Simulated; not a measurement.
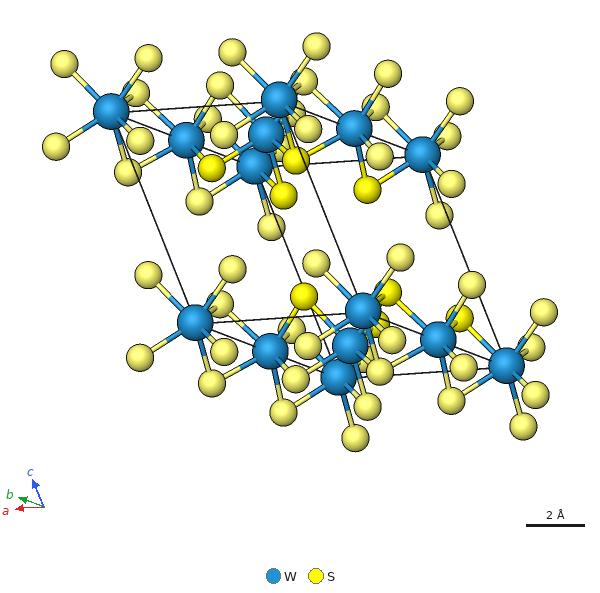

**Figure 1.** The structure as given in the input (ball-and-stick view of the cell of the calculation, seen at an oblique angle; neighbours outside the cell are drawn fainter). Near neighbours in the crystal (not all of them lie inside the picture): W has 6 S at 2.39 to 2.45 Å; S has 3 W at 2.45 Å; S has 2 W at 2.39 Å.

# Single-point calculation, with input and output: W₃S₈ (charge −1)

The run: single-point calculation of W₃S₈ (defect cell, 11 atoms in the cell, total charge −1). Method and program: DFT, PBE, plane waves, PAW, spin-polarised.

The structure derives from a Materials Project entry.

**Log**
```
Engine: dft, aarch64-unknown-linux-gnu
Pseudopotentials: kind: paw
Pseudopotential: W, paw, valence charge 14, recommended cutoff 420 eV (normal), W.paw
Pseudopotential: S, paw, valence charge 6, recommended cutoff 420 eV (normal), S.paw
Functional definition: PBE
  parameter kappa = 0.804
  parameter beta = 0.06672455060314922
  exchange = pbe_x(kappa = kappa, mu = beta*pi^2/3)
  correlation = pbe_c(beta = beta)
Crystal: 11 atoms, lattice volume = 263.110 Å³
Basis set: ecut = 450 eV, 5683 PW (Γ), exchange–correlation on 90×90×120 points (8 copies of the dense FFT grid, shifted against one another)
Bands: 58, of which v1, the nominal top of the filled ones, is band 46 counted from 1 (45 counted from 0)
Symmetry: 6 space group operations
Space group: R3m (ITA 160), of the structure as read, at distance tolerance 6.4e-5 Å
Magnetic group: BNS 160.65 (UNI 1295), of the structure as read, at distance tolerance 6.4e-5 Å
k-points: 6 of 27 (time reversal used)
Non-local potential: W, projectors of the file, l = 0: 3, l = 1: 2, l = 2: 2, l = 3: 1
Non-local potential: S, projectors of the file, l = 0: 2, l = 1: 2, l = 2: 2
PAW form: soft (Blöchl's): semilocal exchange-correlation on the pseudo side does not see the compensation charge
PAW one-centre angular grid: W, 590 points (default); XC on 64 Gauss nodes
PAW one-centre angular grid: S, 110 points (default); XC on 64 Gauss nodes
Initial density: superposition of atomic densities (chi_scale 0.1, normalization cell)
Starting moments: Σ|m| = 1.002 μB on 6 of 11 sites
Initial wavefunctions: pseudopotential atomic-orbital guess
Functional: x = pbe(κ = 0.804, μ = 0.2195149727645171), c = pbe(β = 0.06672455060314922)
iter 1 solved again at ethr=1.16e-2 eV; its pass at ethr=1.00e-1 eV (dr2=1.06e1 eV) is discarded
SCF iter   1: F=—  HF=-38365.268707 eV  |F-HF|=—  |Δ(HF+E_count)|=         —  Δρ=2.56e-2 (↑2.42e-2 ↓2.56e-2)  dr2=1.04e1  dr2_m=1.02e-2  M=0.775 μB ∫|m|=0.786 μB  β_m=0.30  ethr=1.16e-2  ⟨swp⟩=2.6  Hψ=3402  notcnv=0
Mixer restart at iter 1: flushing history
preconditioner: auto → Resta (q_TF=auto, 2.286 Å⁻¹)  ε∞=5.9  [insulator: Δε(μ)=0.035 eV  Ē_g=8.505 eV  σ=0.010 eV  W_gap=0.51  n_scr=52 (ndim 8)  ℏωp=18.7 eV  f_vac=0.159  D(μ)=13.01/eV (n_scr^D=96)  ε∞_Penn≈5.9]
spin=Collinear: Resta preconditioning applied to the charge; magnetization (m = ρ↑ − ρ↓) channel mixes plain (no charge-response kernel on spin).
SCF iter   2: F=—  HF=-38366.859556 eV  |F-HF|=—  |Δ(HF+E_count)|=    1.59e0  Δρ=1.55e-2 (↑1.46e-2 ↓1.55e-2)  dr2=2.94e0  dr2_m=6.54e-3  M=0.778 μB ∫|m|=0.793 μB  β_m=0.47  ethr=1.15e-2  ⟨swp⟩=3.4  Hψ=1451  notcnv=0
iter 3 solved again at ethr=2.13e-4 eV; its pass at ethr=3.23e-3 eV (dr2=1.93e-1 eV) is discarded
SCF iter   3: F=—  HF=-38368.090520 eV  |F-HF|=—  |Δ(HF+E_count)|=    1.23e0  Δρ=4.86e-3 (↑4.62e-3 ↓4.86e-3)  dr2=1.98e-1  dr2_m=1.70e-3  M=0.778 μB ∫|m|=0.812 μB  β_m=0.74  ethr=2.13e-4  ⟨swp⟩=3.2  Hψ=3287  notcnv=0  defer=1
SCF iter   4: F=—  HF=-38368.130881 eV  |F-HF|=—  |Δ(HF+E_count)|=   4.04e-2  Δρ=3.02e-3 (↑2.22e-3 ↓3.02e-3)  dr2=1.65e-1  dr2_m=6.41e-4  M=0.778 μB ∫|m|=0.804 μB  β_m=0.76  ethr=2.13e-4  ⟨swp⟩=4.2  Hψ=1729  notcnv=0  defer=3
SCF iter   5: F=—  HF=-38368.108753 eV  |F-HF|=—  |Δ(HF+E_count)|=   2.21e-2  Δρ=4.05e-4 (↑3.56e-4 ↓4.05e-4)  dr2=1.74e-3  dr2_m=1.38e-5  M=0.778 μB ∫|m|=0.811 μB  β_m=0.76  ethr=1.82e-4  ⟨swp⟩=4.4  Hψ=1648  notcnv=0  defer=5
SCF iter   6: F=—  HF=-38368.113152 eV  |F-HF|=—  |Δ(HF+E_count)|=   4.40e-3  Δρ=7.99e-4 (↑2.95e-4 ↓7.99e-4)  dr2=7.33e-3  dr2_m=2.11e-4  M=0.778 μB ∫|m|=0.820 μB  β_m=0.76  ethr=1.91e-6  ⟨swp⟩=5.1  Hψ=1926  notcnv=0  defer=8
SCF iter   7: F=—  HF=-38368.113637 eV  |F-HF|=—  |Δ(HF+E_count)|=   4.85e-4  Δρ=7.54e-5 (↑7.54e-5 ↓7.11e-5)  dr2=1.07e-4  dr2_m=6.56e-7  M=0.778 μB ∫|m|=0.821 μB  β_m=0.77  ethr=1.91e-6  ⟨swp⟩=4.7  Hψ=1971  notcnv=0  defer=7
SCF iter   8: F=—  HF=-38368.113669 eV  |F-HF|=—  |Δ(HF+E_count)|=   3.24e-5  Δρ=3.76e-5 (↑3.76e-5 ↓2.81e-5)  dr2=2.43e-5  dr2_m=2.75e-7  M=0.778 μB ∫|m|=0.823 μB  β_m=0.89  ethr=1.18e-7  ⟨swp⟩=3.4  Hψ=1431  notcnv=0  defer=4
SCF iter   9: F=—  HF=-38368.113683 eV  |F-HF|=—  |Δ(HF+E_count)|=   1.38e-5  Δρ=2.10e-5 (↑6.53e-6 ↓2.10e-5)  dr2=3.28e-6  dr2_m=2.95e-7  M=0.778 μB ∫|m|=0.825 μB  β_m=0.94  ethr=2.67e-8  ⟨swp⟩=3.1  Hψ=1470  notcnv=0  defer=1
SCF iter  10: F=—  HF=-38368.113684 eV  |F-HF|=—  |Δ(HF+E_count)|=   1.04e-6  Δρ=2.55e-6 (↑2.36e-6 ↓2.55e-6)  dr2=1.12e-7  dr2_m=4.95e-9  M=0.778 μB ∫|m|=0.826 μB  β_m=0.97  ethr=3.60e-9  ⟨swp⟩=3.4  Hψ=1454  notcnv=0  defer=1
SCF iter  11: F=—  HF=-38368.113684 eV  |F-HF|=—  |Δ(HF+E_count)|=   1.82e-7  Δρ=7.45e-7 (↑6.84e-7 ↓7.45e-7)  dr2=1.19e-8  dr2_m=1.49e-10  M=0.778 μB ∫|m|=0.826 μB  β_m=0.99  ethr=1.23e-10  ⟨swp⟩=3.8  Hψ=1625  notcnv=0  defer=1
SCF iter  12: F=-38368.113684 eV  HF=-38368.113684 eV  |F-HF|=5.46e-10  |Δ(HF+E_count)|=   1.57e-8  Δρ=4.08e-7 (↑2.11e-7 ↓4.08e-7)  dr2=1.41e-9  dr2_m=7.77e-11  M=0.778 μB ∫|m|=0.826 μB  ethr=1.31e-11  ⟨swp⟩=3.4  Hψ=1559  notcnv=0  defer=1
SCF 1 converged in 12 iterations: F = -38368.113684 eV  dr2 = 1.41e-9
  Residual-converged pass: ⟨swp⟩=2.0  Hψ=942  notcnv=0  max |occ|·‖R‖ = 6.7e-6 eV (tolerance 6.7e-6 eV)  dr2=1.42e-9  dr2_m=7.73e-11  dr2_onsite=5.36e-11  max |Δocc| = 4.7e-12
  greatest PAW one-centre occupation: 1.000 electrons in one spin orbital (limit 2), on the W atom at site 2 (counted from 0), in its partial waves of l = 0
```

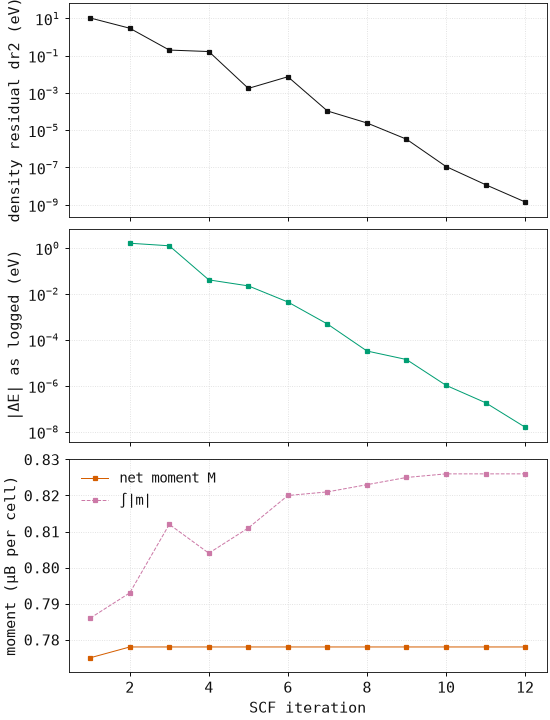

**Figure 2.** Convergence of the self-consistent field: density residual dr2, size of the energy change and magnetic moment against the SCF iteration. The residual comes down, with one marked jump up, by a factor of about 4, at step 6. The net moment stays at 0.8 μB per cell.

```
the search or the solves at the SCF's close seem to have found levels that the self-consistency loop had missed (the run counts 1). By its estimate they hold under 1e-12 electrons; where the run keeps them, the occupations were computed again with them
SCF converged after 12 iterations
Magnetization: 0.7778 μB (45.8889 up, 45.1111 down)
Absolute magnetization: 0.8258 μB (∫|ρ↑−ρ↓|, with the PAW one-centre terms)
Spin contamination: 0.0035 ħ² per cell (⟨S²⟩ above its minimum at these occupations)
Per-site moments (μB) at R_I (Å): [(0.0014543511637296535, 0.9851321461009179), (0.001454351163729734, 0.9851321461009174), (0.0014543511637297305, 0.9851321461009181), (0.0030285856609103827, 1.009265962344334), (0.08938258191385075, 0.9851321461009174), (0.08938258191385105, 0.9851321461009179), (0.08938258191385103, 0.9851321461009183), (0.003057672197107527, 1.0092249749962399), (0.08932301253209654, 0.9852655410019655), (0.0893230125320964, 0.9852655410019655), (0.08932301253209642, 0.9852655410019655)]
Free energy (F): -38368.113684 eV
Harris-Foulkes:  -38368.113684 eV  (|F-HF|=5.46e-10)
Internal energy: -38368.112850 eV  (E = F + TS)
E sigma→0 (E₀):  -38368.113267 eV
Entropy (-TS):   -0.000834 eV (-0.076 meV/atom)
Fermi energy:    6.768620 eV
--- Per-component energies (eV) ---
  E_band       = -916.878268
  E_kinetic    = 2215.318333
  E_local      = -8621.483232  (includes V_loc(G=0)·N_el)
  E_nonlocal   = 231.203510
  E_hartree    = 3548.235750
  E_xc         = -1583.653301
  E_vxc        = -1423.279811  (∫ρ·V_xc dr)
  E_paw        = -30490.081098  (= ΣΔE_a)
  E_vpaw       = -415.109435  (= ΣTr[D̂ρ^β])
  E_aug_tail   = -0.000165  (compensation charges beyond the density's cutoff)
  E_ewald      = -3667.652647
  E_smearing   = -0.000834  (= −TS)
  E_closure    = -0.000000  (closes the sum)
  E_deformation_potential = -12.580677  (in the stress; not in F)
  Σ components = -38368.113684   (vs F -38368.113684, Δ=0.00e0)
--- Forces (eV/Å), atoms counted from 1 ---
  atom   1  W     -0.00668513    -0.00385966     0.00126688
  atom   2  W      0.00000000     0.00771933     0.00126688
  atom   3  W      0.00668513    -0.00385966     0.00126688
  atom   4  S      0.00000000    -0.00000000    -0.01422266
  atom   5  S      0.00194733     0.00112429    -0.00651052
  atom   6  S      0.00000000    -0.00224858    -0.00651052
  atom   7  S     -0.00194733     0.00112429    -0.00651052
  atom   8  S      0.00000000     0.00000000     0.01448083
  atom   9  S      0.00118546     0.00068442     0.00515700
  atom  10  S     -0.00000000    -0.00136885     0.00515700
  atom  11  S     -0.00118546     0.00068442     0.00515700
  max |Σ_I F_I| component: 1.75e-6 eV/Å
--- Band table (eV; the first three rows and the last of 12) ---
  k-point 0 ↑: bands = ["-67.9486", "-67.9333", "-67.9333", "-32.3945", "-32.3181", "-32.3181", "-32.1972", "-32.1570", "-32.1476", "-32.1476", "-32.0729", "-32.0729", "-8.1526", "-6.6518", "-6.2948", "-6.0017", "-5.8480", "-5.8480", "-5.5439", "-5.5439", "0.0676", "0.0676", "0.1777", "0.9928", "1.3568", "1.3568", "1.4865", "2.3135", "2.3338", "2.3338", "2.8840", "3.6404", "3.6404", "4.0561", "4.0561", "4.1247", "4.1247", "4.3752", "4.7408", "5.4635", "5.4812", "5.4812", "5.4932", "6.1568", "6.1568", "6.8378", "6.8378", "7.4132", "8.8333", "9.2991", "9.2991", "9.5017", "9.5017", "9.5707", "9.5707", "9.7186", "10.9328", "10.9328"]
  k-point 1 ↑: bands = ["-67.9486", "-67.9333", "-67.9333", "-32.3945", "-32.3181", "-32.3181", "-32.1972", "-32.1570", "-32.1476", "-32.1476", "-32.0729", "-32.0729", "-8.1414", "-6.6737", "-6.2962", "-6.0011", "-5.8531", "-5.8531", "-5.5378", "-5.5378", "0.0591", "0.0591", "0.2627", "1.0102", "1.3713", "1.3713", "1.5008", "2.3031", "2.3031", "2.3036", "2.8810", "3.6512", "3.6512", "4.0430", "4.0430", "4.1727", "4.1727", "4.2453", "4.4823", "5.4743", "5.4809", "5.4809", "5.5922", "6.1401", "6.1401", "6.8671", "6.8671", "7.5873", "8.8345", "9.2884", "9.2884", "9.5137", "9.5137", "9.5595", "9.5595", "9.8095", "11.0004", "11.0004"]
  k-point 2 ↑: bands = ["-67.9467", "-67.9352", "-67.9333", "-32.3544", "-32.3032", "-32.2909", "-32.1894", "-32.1766", "-32.1554", "-32.1476", "-32.1305", "-32.0813", "-7.7935", "-6.6971", "-6.5148", "-6.0609", "-6.0230", "-5.8936", "-5.6969", "-5.5302", "0.5203", "0.6364", "0.8905", "1.2701", "1.3888", "1.4173", "2.0684", "2.2702", "2.4324", "2.4511", "2.8888", "3.1049", "3.3156", "3.6646", "3.6968", "3.8312", "3.9890", "4.2170", "4.4028", "4.6112", "5.0399", "5.2212", "5.3637", "5.7937", "6.5535", "6.6226", "6.9177", "7.1835", "8.4687", "8.6083", "8.9815", "9.2640", "9.3402", "9.5417", "9.7784", "9.8283", "10.1856", "11.0368"]
  k-point 5 ↓: bands = ["-67.9445", "-67.9354", "-67.9324", "-32.3074", "-32.2922", "-32.2900", "-32.1887", "-32.1774", "-32.1664", "-32.1528", "-32.1518", "-32.0933", "-7.4242", "-6.8433", "-6.4050", "-6.3411", "-5.9490", "-5.7736", "-5.5839", "-5.3473", "0.9507", "1.0553", "1.1215", "1.6039", "1.6739", "1.7918", "2.2029", "2.2098", "2.3191", "2.6806", "2.7074", "2.9063", "2.9345", "3.0203", "3.4726", "3.7293", "4.2367", "4.2600", "4.5303", "4.7943", "4.9811", "5.3115", "5.3196", "5.6572", "6.4348", "6.7699", "7.0871", "7.3630", "7.9793", "8.3490", "8.8422", "8.9789", "9.2762", "9.3908", "9.5080", "9.9990", "10.6638", "10.9949"]
```

This output came from the following input.

**Input file**
```yaml
crystal:
  lattice:
    - [3.1877473365, -5.5213403485, 0.0]
    - [6.375494673, 0.0, 0.0]
    - [3.1877473365, -1.8404467828, 7.4744489262]
  atoms:
    - { symbol: W, position: [0.9911901264, 1.0155581267, 0.0020616204] }
    - { symbol: W, position: [0.5155581267, 0.4911901264, 0.0020616204] }
    - { symbol: W, position: [0.9911901264, 0.4911901264, 0.0020616204] }
    - { symbol: S, position: [0.0989228224, 0.5989228224, 0.2032315327] }
    - { symbol: S, position: [0.5955498347, 0.5968169736, 0.212083357], spin: 0.167 }
    - { symbol: S, position: [0.0968169736, 0.0955498347, 0.212083357], spin: 0.167 }
    - { symbol: S, position: [0.5955498347, 0.0955498347, 0.212083357], spin: 0.167 }
    - { symbol: S, position: [0.2330288866, 0.7330288866, 0.8009133403] }
    - { symbol: S, position: [0.7356503001, 0.7367701174, 0.7919292824], spin: 0.167 }
    - { symbol: S, position: [0.2367701174, 0.2356503001, 0.7919292824], spin: 0.167 }
    - { symbol: S, position: [0.7356503001, 0.2356503001, 0.7919292824], spin: 0.167 }
  host:
    lattice:
      - [1.5938736683, 0.9202233914, 7.4744489262]
      - [-1.5938736683, 0.9202233914, 7.4744489262]
      - [0.0, -1.8404467828, 7.4744489262]
    atoms:
      - { symbol: W, position: [0.0006774492, 0.0006774492, 0.0006774492] }
      - { symbol: S, position: [0.4040742748, 0.4040742748, 0.4040742748] }
      - { symbol: S, position: [0.263948276, 0.263948276, 0.263948276] }
total_charge: -1
basis:
  ecutwfc: "450 eV"
  xc_grid: 2
kpoints:
  mp_grid: { grid: [3, 3, 3], shift: [0.0, 0.0, 0.0] }
hamiltonian:
  xc: pbe
scf:
  occupations: { method: gaussian, width: 0.01 }
  eigensolver: { kind: davidson }
output:
  forces: true
  eigenvalues: true
magnetization:
  spin_polarized: true
```

Command:
```bash
dft run input.yaml --threads 4 --pin off --max-ram 8192MiB --backend cpu --events-out ev --progress --plain --runs-dir out
```

**Summary**

| quantity | value |
| --- | --- |
| outcome | converged |
| electrons treated | 91 |
| free energy | −38368.1137 eV |
| Fermi energy | 6.769 eV |
| gap on the k-point mesh | none (metallic) |
| net moment of the cell | 0.78 μB |
| integrated absolute moment | 0.83 μB |
| largest force (length of the vector) | 0.014 eV/Å |
| hardware | 4 threads of Arm Neoverse V2, 24 GiB of memory available, shared host |
| wall time | 8.5 s (CPU time 32 s) |
| peak memory | 0.76 GiB |

Settings chosen away from the usual ones: basis.ecutwfc set to 450 eV (from 420); scf.eigensolver.kind set to davidson. Spin–orbit coupling is left out, which matters for W.
